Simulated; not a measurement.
Consider CrB2, space group P6/mmm.

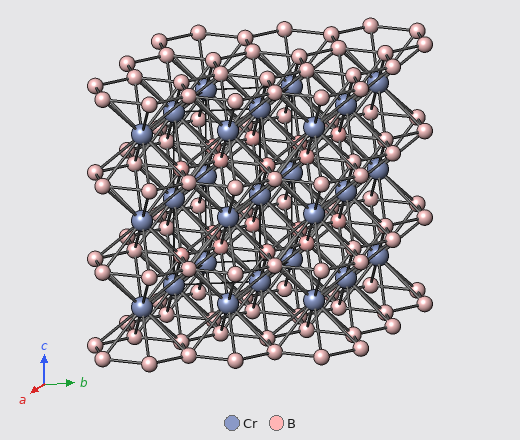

The structure (chromium light blue, boron pink). 2×2×1 cells are drawn. Some periodic images of atoms are drawn too.

```xyz
6
Lattice="2.9700 0.0000 0.0000 -1.4850 2.5721 0.0000 0.0000 0.0000 6.1400" Properties=species:S:1:pos:R:3 pbc="T T T"
Cr    0.0000    0.0000    0.0000
Cr    0.0000    0.0000    3.0700
B     0.0000    1.7147    1.5350
B     0.0000    1.7147    4.6050
B     1.4850    0.8574    1.5350
B     1.4850    0.8574    4.6050
```

Computed with an electronic-structure code: PBEsol; plane-wave spin-polarised DFT, collinear, default PAW files, self-consistent single point. Run with cutoff 420 eV, 14×14×6 k-mesh, Fermi-Dirac occupations, smearing width 0.05 eV, search for lower states off, initial order antiferro q=(0,0,1/2) +-, supercell matrix ([1, 0, 0], [0, 1, 0], [0, 0, 2]), start orbitals atoms, starting moments 2.5 -2.5 0 0 0 0 μB. Functional: PBEsol. The cell is a database entry; whether it is the phase that this substance takes at low temperature was not checked, so the results belong to this structure alone. The program's own search for lower states was off in the run that this rests on.

In doubt: warnings of the run leave room for a lower electronic state, so energies may not be the lowest and differences between runs may mislead.

What does the calculation give for the site moment?

Opposed moments of equal size cancel, so the cell has no net moment. Symmetry leaves 2 kinds of site among the 6 atoms, and equivalent atoms carry values of equal size. Of the site moment by atom, the largest in size is -1.17 μB, on Cr2.

Site moment by atom:

```tsv
atom	site moment (μB)
Cr1	1.17
Cr2	-1.17
B3	0.00
B4	0.00
B5	0.00
B6	0.00
```

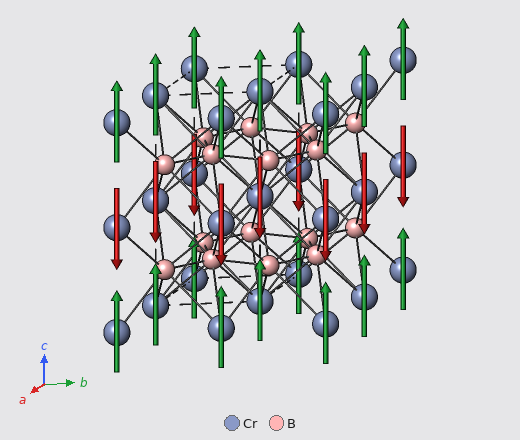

Site moment as arrows, the longest 1.17 μB. Up and down stand for the sign. Arrows give size and sign along the axis of quantisation, drawn up and down the page. The two directions have two colours. 2×2×1 cells are drawn.

Run time: 20 s on 4 threads of Arm Neoverse N1, shared host (SCF, PBEsol, spin-polarised, CrB2, 6 atoms, k-mesh 14×14×6, cutoff 420 eV).

[Logs and program files are shortened in this print: banners, set-up blocks, solver, clock and traceback lines can be left out without a mark of their own.]

[Logs are printed without paths, hosts, clocks, repeated set-up lines and the standing remarks that a program may print on its own settings, such as how far it seeks lower states.]

[Hosts, paths, dates, database ids (printed as entryN), source tags and the programs' standing remarks are cut or masked in the printed files.]

[Where a cell is said to come from a database of computed structures, the database is the Materials Project.]
